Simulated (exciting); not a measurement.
# X-ray absorption near the F K edge of BaSnF₆ from the Bethe–Salpeter equation

BaSnF₆, trigonal, space group R3̄ (No. 148), with a = 7.403 Å and c = 7.406 Å. The F K edge comes from the Bethe–Salpeter equation on LDA bands in exciting, an all-electron program, with 52 empty bands on 3 × 3 × 3 k-points and a Lorentzian half width of 0.45 eV. The legend names which part of the interaction between the excited electron and the core hole is kept.

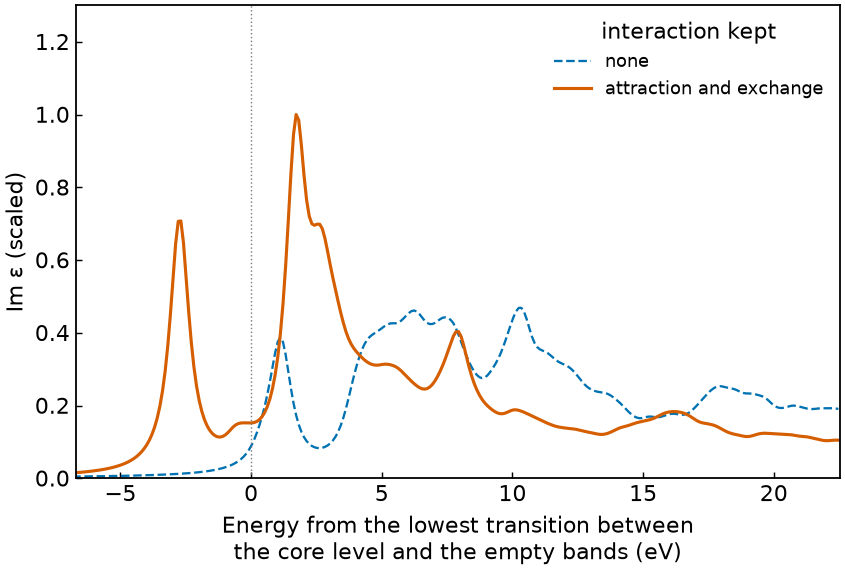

Of the absorption drawn, the part below 3 eV rises from 11 to 42 %: the attraction between the electron and the hole moves weight down. The maximum at −2.7 eV lies under the onset: there the electron is bound to the core hole. On 27 k-points such energies aren't converged. With 27 k-points the small features at higher energy aren't all real. Absolute edge energies aren't given, since Kohn–Sham levels miss them by far. The run says nothing on whether this crystal structure is the stable one.

Unless a measurement is named, the values are calculated.

Measured cost of this study's runs, whether or not they are used above (exciting, LDA, LAPW, BaSnF6, 8 atoms, k-mesh 3×3×3), on shared hosts:

| run | empty bands | hardware | runs | wall time |
| --- | --- | --- | --- | --- |
| SCF | – | 4 MPI ranks of Arm Neoverse V1 | 2 | 2.1 min each |
| core-level BSE | 52 | 4 MPI ranks of Arm Neoverse V1 | 1 | 20 min |
| independent-particle core spectrum, from stored matrix elements | 52 | 4 threads of Arm Neoverse V1 | 1 | 3 s |

Each time is that of one step. Some steps read the files of earlier runs, which need not all be listed here.
